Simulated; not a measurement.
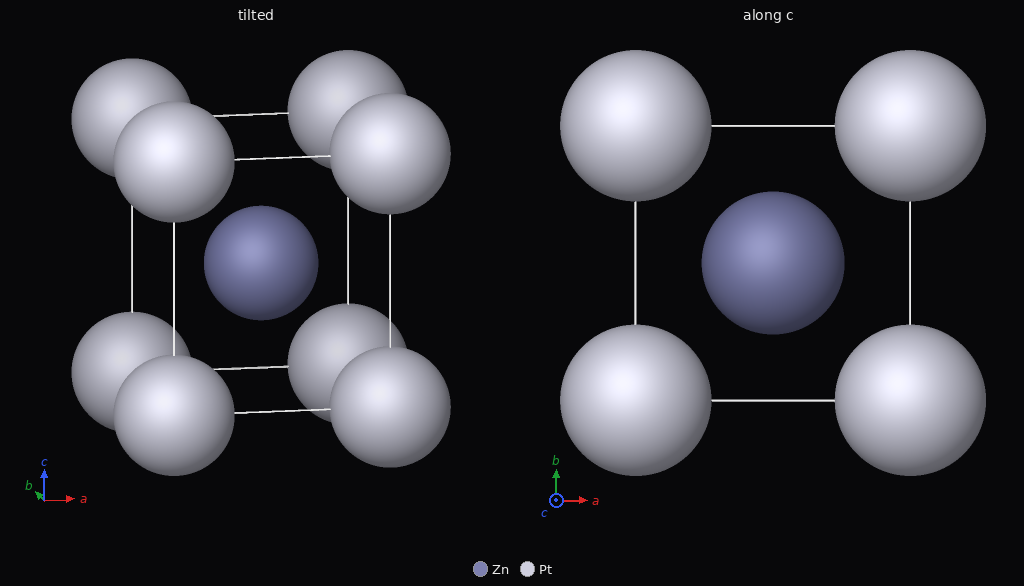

The image is a spheres-only drawing of a crystal, viewed slightly off an axis and along the c axis. Atoms at the boundary of the simulation cell (the box) are drawn once for each face, edge or corner they touch.

This input was run:
```yaml
crystal:
  lattice:
    - [2.74944, 0.0, 0.0]
    - [0.0, 2.74944, 0.0]
    - [0.0, 0.0, 3.2292]
  atoms:
    - { symbol: Zn, position: [0.5, 0.5, 0.5] }
    - { symbol: Pt, position: [0.0, 0.0, 0.0] }
basis:
  ecutwfc: 500
kpoints:
  mp_grid: { grid: [16, 16, 14] }
hamiltonian:
  xc: r2scan
scf:
  occupations: { method: gaussian, width: 0.15 }
output:
  forces: true
  stress: true
  eigenvalues: true
  write_density: true
  write_potential: true
  elf: true
  volumetric_format: npy
```
Run as:
```sh
dft run input.yaml --threads 1 --pin off --max-ram 2560MiB --backend cpu --events-out ev --progress --plain --runs-dir out
```

Electronic-structure method: DFT r2SCAN, scalar-relativistic, plane waves, PAW. Parameters: plane waves to 500 eV, a 16×16×14 k-point grid, Gaussian smearing of 0.15 eV, no spin polarisation.

Predict the gap.

Answer. A metal: bands cross the Fermi level.

What is the pressure at this volume?

Answer. The computed pressure is 41.9 GPa (compressed: it would expand). The stress isn't hydrostatic: its largest component is 42.8 GPa.

Its origin is a structure as deposited in the Crystallography Open Database. The cell was then strained or its atoms displaced on purpose. A calculation with the program used it as input.

At this level of theory the run's own cell isn't at rest (compressed, at 42 GPa), so its distances can differ from those at equilibrium, the more so the softer the solid.

Run time: the r2SCAN single point behind this (2 atoms in its input) needed 29 s on one thread of Arm Neoverse V1, with a peak memory of 0.5 GiB. The host was shared, and the program was a development build.
